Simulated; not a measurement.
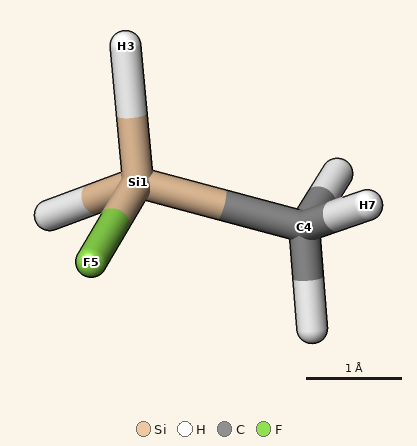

The structure as given in the input (stick view, seen at a tilt; atoms are numbered from 1 in the order of the input). Bond lengths as drawn: C–H 1.09 Å, C–Si 1.85 Å, F–Si 1.62 Å and H–Si 1.48 Å.

## CH$_{5}$FSi: geometry relaxation

System: CH$_{5}$FSi.
Method: RKS PBE0-D4/def2-TZVP.

Figures and captions count atoms from 1; the log counts them from 0 in places.

### Input
```yaml
crystal:
  periodic: [false, false, false]
  atoms:
    - {symbol: Si, position_ang: [-0.856345, -0.590404, 0.595576]}
    - {symbol: H, position_ang: [-1.822864, -1.532128, -0.019939]}
    - {symbol: H, position_ang: [-1.273454, -0.262156, 1.980539]}
    - {symbol: C, position_ang: [-0.601757, 0.924225, -0.435678]}
    - {symbol: F, position_ang: [0.547194, -1.385144, 0.714484]}
    - {symbol: H, position_ang: [-1.543363, 1.473769, -0.524691]}
    - {symbol: H, position_ang: [0.139160, 1.588679, 0.014334]}
    - {symbol: H, position_ang: [-0.262397, 0.665236, -1.441030]}
basis:
  gaussian: {orbitals: def2-TZVP}
hamiltonian: {xc: pbe0, dispersion: d4}
relax: {f_tol: 0.005, max_steps: 200}
```

Hardware: 8 threads of Arm Neoverse V2, 23 GiB of memory available, shared host.

Run as:
```bash
dft run in.yaml --threads 8 --pin off --events-out ev --progress --plain --max-ram 19148MiB
```

### Log
```
Functional definition: PBE0
  name "PBE0"
  cite "Adamo & Barone, J. Chem. Phys. 110, 6158 (1999) doi:10.1063/1.478522"
  cite "Perdew, Burke & Ernzerhof, Phys. Rev. Lett. 77, 3865 (1996) doi:10.1103/PhysRevLett.77.3865"
  parent pbe
  parameter a = 0.25
  parameter kappa = 0.804
  parameter beta = 0.06672455060314922
  exchange = (1 - a)*pbe_x(kappa = kappa, mu = beta*pi^2/3) + a*exact_x
  correlation = pbe_c(beta = beta)
824 factors; their error is unknown
mean field evaluation 1: about -11703.8077 eV, gradient 5.4e1 eV
mean field evaluation 2: about -11701.3142 eV, gradient 6.3e1 eV
mean field evaluation 4: about -11709.4521 eV, gradient 3.2e0 eV
mean field evaluation 8: about -11709.4729 eV, gradient 3.8e-2 eV
mean field evaluation 16: about -11709.5130 eV, gradient 5.7e-5 eV
mean field -11709.51296624 eV, -430.3166645165 hartree, gradient 5.7e-5 eV, S^2 0.000000; 0 other end points of the search recorded, 0 dependent functions left out
the calculation of the forces begins
reference -11709.51299287 eV, -430.3166654950 hartree; 17, 17 occupied and 112, 112 virtual orbitals, 824 factors
relax step   1: F+E_penalty+E_count = -11709.60382427 eV  Δ(F+E_penalty+E_count) = +0.000e0 eV  max|allowed force component| = 4.587e-1 eV/Å  Δτ_max = 0.0000 Å  (24 SCF iters, accepted)
these checks for a lower state are left out or cut short: starts, cluster_reference, orbital_swaps, neighbouring_geometries, increment
824 factors; their error is unknown
mean field -11709.51574210 eV, -430.3167665274 hartree, gradient 2.4e-5 eV, S^2 0.000000; 0 other end points of the search recorded, 0 dependent functions left out
the calculation of the forces begins
reference -11709.51576874 eV, -430.3167675064 hartree; 17, 17 occupied and 112, 112 virtual orbitals, 824 factors
relax step   2: F+E_penalty+E_count = -11709.60663374 eV  Δ(F+E_penalty+E_count) = -2.809e-3 eV  max|allowed force component| = 2.418e-1 eV/Å  Δτ_max = 0.0094 Å  (28 SCF iters, accepted)
these checks for a lower state are left out or cut short: starts, cluster_reference, orbital_swaps, neighbouring_geometries, increment
824 factors; their error is unknown
mean field -11709.51685546 eV, -430.3168074425 hartree, gradient 2.4e-5 eV, S^2 0.000000; 0 other end points of the search recorded, 0 dependent functions left out
the calculation of the forces begins
reference -11709.51688208 eV, -430.3168084209 hartree; 17, 17 occupied and 112, 112 virtual orbitals, 824 factors
relax step   3: F+E_penalty+E_count = -11709.60779438 eV  Δ(F+E_penalty+E_count) = -1.161e-3 eV  max|allowed force component| = 5.399e-2 eV/Å  Δτ_max = 0.0063 Å  (28 SCF iters, accepted)
these checks for a lower state are left out or cut short: starts, cluster_reference, orbital_swaps, neighbouring_geometries, increment
824 factors; their error is unknown
mean field evaluation 32: about -11709.5169 eV, gradient 1.1e-1 eV
mean field -11709.51693880 eV, -430.3168105052 hartree, gradient 6.3e-6 eV, S^2 0.000000; 0 other end points of the search recorded, 0 dependent functions left out
the calculation of the forces begins
reference -11709.51696543 eV, -430.3168114838 hartree; 17, 17 occupied and 112, 112 virtual orbitals, 824 factors
relax step   4: F+E_penalty+E_count = -11709.60786657 eV  Δ(F+E_penalty+E_count) = -7.219e-5 eV  max|allowed force component| = 3.089e-3 eV/Å  Δτ_max = 0.0025 Å  (22 SCF iters, accepted)
```

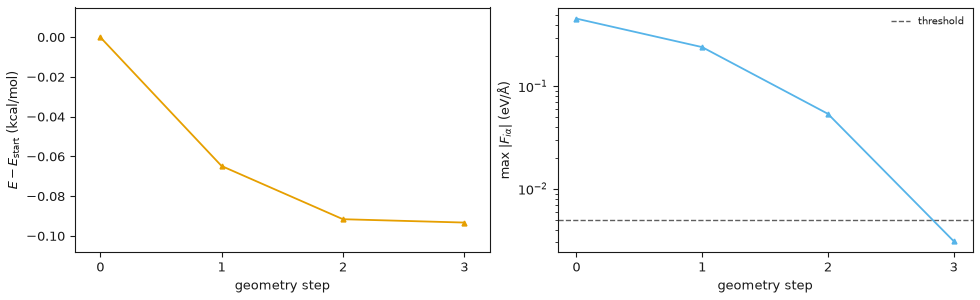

Progress of the relaxation, step by step (the first geometry is step 0 here and step 1 in the log). After 3 geometry steps the energy has fallen by 0.09 kcal/mol. The largest force component goes from 0.46 to 0.0031 eV/Å. The atom that moves furthest after the best rigid fit is Si1 (0.014 Å). Largest moves by element: Si 0.014 Å, H 0.008 Å, C 0.002 Å, F 0.001 Å. Distances before and after: Si1–F5 1.617 → 1.604 Å. (Atoms are counted from 1 in the order of the input.)

```
824 factors; their error is unknown
mean field -11709.51693880 eV, -430.3168105052 hartree, gradient 6.1e-6 eV, S^2 0.000000; 1 other end points of the search recorded, 0 dependent functions left out
the calculation of the forces begins
reference -11709.51696543 eV, -430.3168114838 hartree; 17, 17 occupied and 112, 112 virtual orbitals, 824 factors
Total energy: -11709.60789320 eV, -430.3201530178 hartree
Atom 0 at    -0.844287    -0.597522     0.596800 Å, force    -0.001073    -0.000550     0.000610 eV/Å
Atom 1 at    -1.825798    -1.524550    -0.021285 Å, force     0.000231     0.000212    -0.000300 eV/Å
Atom 2 at    -1.276899    -0.256944     1.975795 Å, force     0.000340     0.000309    -0.000146 eV/Å
Atom 3 at    -0.602021     0.922885    -0.434813 Å, force     0.003089     0.001382    -0.001660 eV/Å
Atom 4 at     0.547693    -1.386301     0.714869 Å, force    -0.000219    -0.001474     0.000959 eV/Å
Atom 5 at    -1.544435     1.470893    -0.522922 Å, force    -0.001810    -0.001343     0.001276 eV/Å
Atom 6 at     0.136706     1.589207     0.016260 Å, force    -0.000420     0.000508    -0.000754 eV/Å
Atom 7 at    -0.264785     0.664411    -1.441107 Å, force    -0.000139     0.000955     0.000015 eV/Å
Dipole moment:    -0.197952     0.277966    -0.122019 e Å
```

### Trajectory as extended XYZ (Å, eV, eV/Å), 4 frames, from step=1 to step=4
```
8
Properties=species:S:1:pos:R:3:forces:R:3 step=1 energy=-11709.60382
Si   -0.8563   -0.5904    0.5956    0.4587  -0.3003   0.0647
H    -1.8229   -1.5321   -0.0199   -0.0511   0.0264  -0.0151
H    -1.2735   -0.2622    1.9805   -0.0462   0.0367   0.0020
C    -0.6018    0.9242   -0.4357   -0.0370   0.0538  -0.0252
F     0.5472   -1.3851    0.7145   -0.3085   0.1821  -0.0307
H    -1.5434    1.4738   -0.5247    0.0098   0.0214  -0.0159
H     0.1392    1.5887    0.0143   -0.0105  -0.0039   0.0197
H    -0.2624    0.6652   -1.4410   -0.0152  -0.0162   0.0005
8
Properties=species:S:1:pos:R:3:forces:R:3 step=2 energy=-11709.60663
Si   -0.8482   -0.5950    0.5963    0.2418  -0.1640   0.0374
H    -1.8253   -1.5258   -0.0216   -0.0107   0.0016  -0.0024
H    -1.2764   -0.2574    1.9767   -0.0089   0.0053   0.0036
C    -0.6033    0.9232   -0.4346    0.0000   0.0277  -0.0179
F     0.5516   -1.3875    0.7147   -0.2257   0.1305  -0.0208
H    -1.5442    1.4740   -0.5247    0.0042  -0.0057   0.0025
H     0.1368    1.5875    0.0169    0.0003   0.0042   0.0015
H    -0.2649    0.6631   -1.4400   -0.0010   0.0005  -0.0039
8
Properties=species:S:1:pos:R:3:forces:R:3 step=3 energy=-11709.60779
Si   -0.8447   -0.5973    0.5968   -0.0408   0.0196  -0.0011
H    -1.8253   -1.5255   -0.0209   -0.0042   0.0030  -0.0019
H    -1.2765   -0.2578    1.9762   -0.0038   0.0040  -0.0003
C    -0.6019    0.9229   -0.4348   -0.0022   0.0049  -0.0025
F     0.5461   -1.3844    0.7142    0.0540  -0.0330   0.0060
H    -1.5440    1.4713   -0.5232   -0.0024   0.0007   0.0001
H     0.1370    1.5889    0.0164   -0.0006  -0.0002  -0.0010
H    -0.2646    0.6641   -1.4410    0.0000   0.0009   0.0007
8
Properties=species:S:1:pos:R:3:forces:R:3 step=4 energy=-11709.60787
Si   -0.8443   -0.5975    0.5968   -0.0011  -0.0006   0.0006
H    -1.8258   -1.5246   -0.0213    0.0002   0.0002  -0.0003
H    -1.2769   -0.2569    1.9758    0.0003   0.0003  -0.0001
C    -0.6020    0.9229   -0.4348    0.0031   0.0014  -0.0017
F     0.5477   -1.3863    0.7149   -0.0002  -0.0015   0.0010
H    -1.5444    1.4709   -0.5229   -0.0018  -0.0013   0.0013
H     0.1367    1.5892    0.0163   -0.0004   0.0005  -0.0008
H    -0.2648    0.6644   -1.4411   -0.0001   0.0010   0.0000
```

### Results in brief

```csv
quantity,value
outcome,converged
total energy,−11709.6079 eV
mean-field energy,−11709.5170 eV
dispersion energy,−0.0909 eV
SCF solution under orbital rotations,stable
largest force (length of the vector) at the end,0.004 eV/Å
dipole moment,1.74 D
wall time,2.7 s (CPU time 16 s)
peak memory,0.54 GiB
```
